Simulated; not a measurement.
Field-gradient calculation of ZnSe

The run: field-gradient calculation of ZnSe (2 atoms in the cell). Method and program: DFT, PBEsol, PAW with the program's default frozen-core files, scalar-relativistic, no spin polarisation.

The structure derives from an entry of the Crystallography Open Database. Its volume is 0.96 times that of the source entry. It belongs to a series of runs on one base structure; here: functional pbesol, volume scaled by 0.96, PAW files.

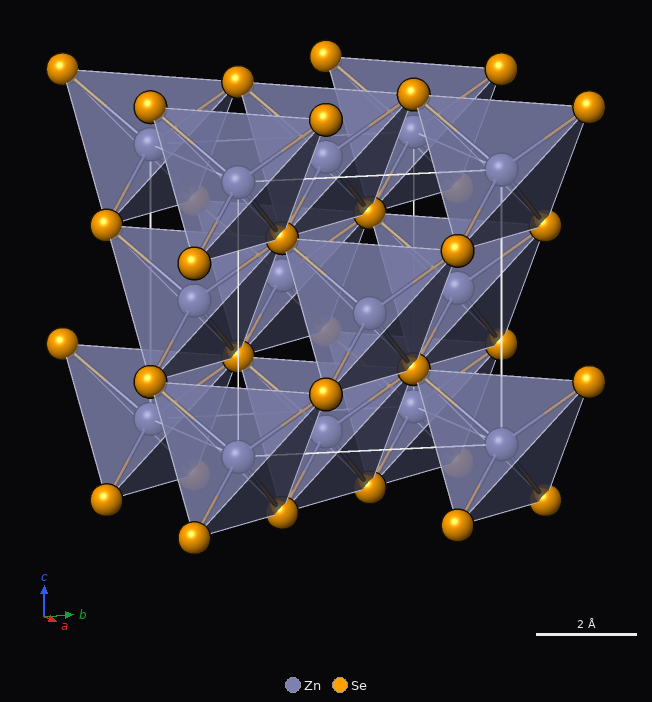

The structure (polyhedral view of the cell 4 times as large as that of the calculation, set on its symmetry axes, seen at an oblique angle; polyhedra are completed across the faces of the cell).

## The input
```yaml
crystal:
  lattice:
    - [0.0, 2.7955007105, 2.7955007105]
    - [2.7955007105, 0.0, 2.7955007105]
    - [2.7955007105, 2.7955007105, 0.0]
  atoms:
    - { symbol: Zn, position: [0.0, 0.0, 0.0] }
    - { symbol: Se, position: [0.75, 0.75, 0.75] }
kpoints:
  mp_grid: { grid: [8, 8, 8] }
scf:
  occupations: { method: fermi_dirac, width: 0.03 }
hamiltonian:
  xc: pbesol
  pseudopotentials: { kind: paw }
output:
  forces: true
  stress: true
  eigenvalues: true
  efg: { contact_densities: true }
```

## What the program printed
```
Engine: dft, aarch64-unknown-linux-gnu
Pseudopotentials: kind: paw
Pseudopotential: Zn, paw, valence charge 12, recommended cutoff 420 eV (normal), Zn.paw
Pseudopotential: Se, paw, valence charge 16, recommended cutoff 420 eV (normal), Se.paw
Functional definition: PBEsol
  exchange = pbesol_x
  correlation = pbesol_c
Crystal: 2 atoms, lattice volume = 43.693 Å³
Basis set: ecut = 420 eV, 869 PW (Γ), exchange–correlation on 54×54×54 points (8 copies of the dense FFT grid, shifted against one another)
Bands: 18, of which v1, the nominal top of the filled ones, is band 14 counted from 1 (13 counted from 0)
Symmetry: 24 space group operations
Space group: F-43m (ITA 216), of the structure as read, at distance tolerance 3.5e-5 Å
k-points: 29 of 512 (time reversal used)
Non-local potential: Zn, projectors of the file, l = 0: 2, l = 1: 2, l = 2: 3, l = 3: 1
Non-local potential: Se, projectors of the file, l = 0: 2, l = 1: 2, l = 2: 3, l = 3: 1
PAW form: soft (Blöchl's): semilocal exchange-correlation on the pseudo side does not see the compensation charge
PAW frozen core: Zn, regenerated for the run's functional, and the local potential with it (the file was generated under x = pbe(κ = 0.804, μ = 0.2195149727645171), c = pbe(β = 0.06672455060314922))
PAW frozen core: Se, regenerated for the run's functional, and the local potential with it (the file was generated under x = pbe(κ = 0.804, μ = 0.2195149727645171), c = pbe(β = 0.06672455060314922))
PAW one-centre angular grid: Zn, 590 points (default); XC on 64 Gauss nodes
PAW one-centre angular grid: Se, 590 points (default); XC on 64 Gauss nodes
Initial density: superposition of atomic densities (neutral atoms: chi_scale 0, normalization atom), corrected by the library's trained network
Initial wavefunctions: pseudopotential atomic-orbital guess
Functional: x = pbesol(κ = 0.804, μ = 0.12345679012345678), c = pbesol(β = 0.046)
SCF iter   1: F=—  HF=-8706.452167 eV  |F-HF|=—  |Δ(HF+E_count)|=         —  Δρ=4.01e-3  dr2=6.60e-3  ethr=1.77e-3  ⟨swp⟩=5.9  Hψ=2709  notcnv=0
preconditioner: auto → none  [insulator: Δε(μ)=1.300 eV  Ē_g=12.020 eV  σ=0.030 eV  W_gap=1.00  n_scr=14 (ndim 8)  ℏωp=23.8 eV  f_vac=0.106  D(μ)=0.00/eV (n_scr^D=0)  ε∞_Penn≈4.9]
SCF iter   2: F=—  HF=-8706.449819 eV  |F-HF|=—  |Δ(HF+E_count)|=   2.35e-3  Δρ=1.02e-3  dr2=2.84e-4  ethr=2.36e-5  ⟨swp⟩=2.0  Hψ=1116  notcnv=0
SCF iter   3: F=—  HF=-8706.449753 eV  |F-HF|=—  |Δ(HF+E_count)|=   6.61e-5  Δρ=8.39e-4  dr2=1.73e-4  ethr=1.01e-6  ⟨swp⟩=2.0  Hψ=775  notcnv=0
SCF iter   4: F=—  HF=-8706.449727 eV  |F-HF|=—  |Δ(HF+E_count)|=   2.60e-5  Δρ=2.91e-4  dr2=2.18e-5  ethr=6.19e-7  ⟨swp⟩=2.0  Hψ=672  notcnv=0
SCF iter   5: F=—  HF=-8706.449730 eV  |F-HF|=—  |Δ(HF+E_count)|=   2.85e-6  Δρ=6.48e-5  dr2=1.05e-6  ethr=7.77e-8  ⟨swp⟩=2.6  Hψ=750  notcnv=0
SCF iter   6: F=-8706.449731 eV  HF=-8706.449731 eV  |F-HF|=1.54e-8  |Δ(HF+E_count)|=   5.69e-7  Δρ=7.79e-6  dr2=1.80e-8  ethr=3.57e-10  ⟨swp⟩=3.3  Hψ=2260  notcnv=0
SCF 1 converged in 6 iterations: F = -8706.449731 eV  dr2 = 1.80e-8
  greatest PAW one-centre occupation: 1.000 electrons in one spin orbital (limit 2), on the Se atom at site 1 (counted from 0), in its partial waves of l = 2
SCF converged after 6 iterations
Free energy (F): -8706.449731 eV
Harris-Foulkes:  -8706.449731 eV  (|F-HF|=1.54e-8)
Internal energy: -8706.449731 eV  (E = F + TS)
E sigma→0 (E₀):  -8706.449731 eV
Fermi energy:    7.900998 eV
--- Per-component energies (eV) ---
  E_band       = -373.486707
  E_kinetic    = 250.998276
  E_local      = -4332.975775  (includes V_loc(G=0)·N_el)
  E_nonlocal   = 22.361340
  E_hartree    = 2007.537993
  E_xc         = -239.535233
  E_vxc        = -151.310837  (∫ρ·V_xc dr)
  E_paw        = -3658.420506  (= ΣΔE_a)
  E_vpaw       = -177.638285  (= ΣTr[D̂ρ^β])
  E_aug_tail   = -0.000963  (compensation charges beyond the density's cutoff)
  E_ewald      = -2758.220667
  E_core_change = 1.805805  (= ΣΔE_core)
  E_smearing   = -0.000000  (= −TS)
  E_closure    = -0.000000  (closes the sum)
  Σ components = -8706.449731   (vs F -8706.449731, Δ=0.00e0)
--- Forces (eV/Å), atoms counted from 1 ---
  atom   1  Zn    -0.00000000     0.00000000     0.00000000
  atom   2  Se     0.00000000     0.00000000    -0.00000000
  max |Σ_I F_I| component: 1.67e-16 eV/Å
--- Stress (GPa, compression-positive) ---
        1.557733      -0.000000      -0.000000
       -0.000000       1.557733       0.000000
       -0.000000       0.000000       1.557733
  P = ⅓ Tr σ = 1.5577 GPa (15.577 kbar)
--- PAW observables at the nuclei: V_zz in 10²¹ V/m², potentials from the cell's mean, atoms counted from 1 ---
  atom   1  Zn V_zz =    -0.000000   η = 0.0000   by run symmetry: forbidden
            electrostatic potential = -3942.327659 V   contact ρ = 166271.123923 e/Å³
  atom   2  Se V_zz =    -0.000000   η = 0.0000   by run symmetry: forbidden
            electrostatic potential = -4709.861995 V   contact ρ = 262388.710116 e/Å³
--- Band table (eV; the first three rows and the last of 29) ---
  k-point 0: bands = ["-39.7797", "-39.7797", "-39.7797", "-39.7744", "-39.7744", "-6.3410", "0.5062", "0.5062", "0.5062", "0.9163", "0.9163", "7.2194", "7.2194", "7.2194", "8.5490", "12.9488", "12.9488", "12.9488"]
  k-point 1: bands = ["-39.7797", "-39.7797", "-39.7797", "-39.7744", "-39.7744", "-6.2314", "0.5094", "0.5237", "0.5237", "0.9146", "0.9146", "5.8447", "7.0536", "7.0536", "9.5497", "12.9021", "13.2183", "13.2183"]
  k-point 2: bands = ["-39.7797", "-39.7796", "-39.7796", "-39.7744", "-39.7744", "-5.9454", "0.5570", "0.5619", "0.5619", "0.9161", "0.9161", "4.0320", "6.7026", "6.7026", "9.9766", "13.6082", "13.6082", "13.7952"]
  k-point 28: bands = ["-39.7796", "-39.7796", "-39.7793", "-39.7745", "-39.7743", "-5.1704", "0.6224", "0.7362", "0.8719", "0.8830", "1.2507", "2.3004", "4.2527", "4.3202", "12.5793", "12.9260", "14.1767", "14.7986"]
```

## Results in brief

```json
{"quantity": "outcome", "value": "converged"}
{"quantity": "space group (tolerance 0.01 Å)", "value": "F-43m (216)"}
{"quantity": "electrons treated", "value": "28"}
{"quantity": "free energy", "value": "−8706.4497 eV"}
{"quantity": "Fermi energy", "value": "7.901 eV"}
{"quantity": "gap on the k-point mesh", "value": "1.33 eV"}
{"quantity": "pressure", "value": "1.56 GPa"}
{"quantity": "field gradient V_zz (10²¹ V/m²)", "value": "zero at all sites"}
{"quantity": "largest force (length of the vector)", "value": "under 0.001 eV/Å"}
{"quantity": "hardware", "value": "1 thread of an Arm (aarch64) CPU, shared host"}
{"quantity": "wall time", "value": "4.5 s"}
{"quantity": "peak memory", "value": "0.36 GiB"}
```
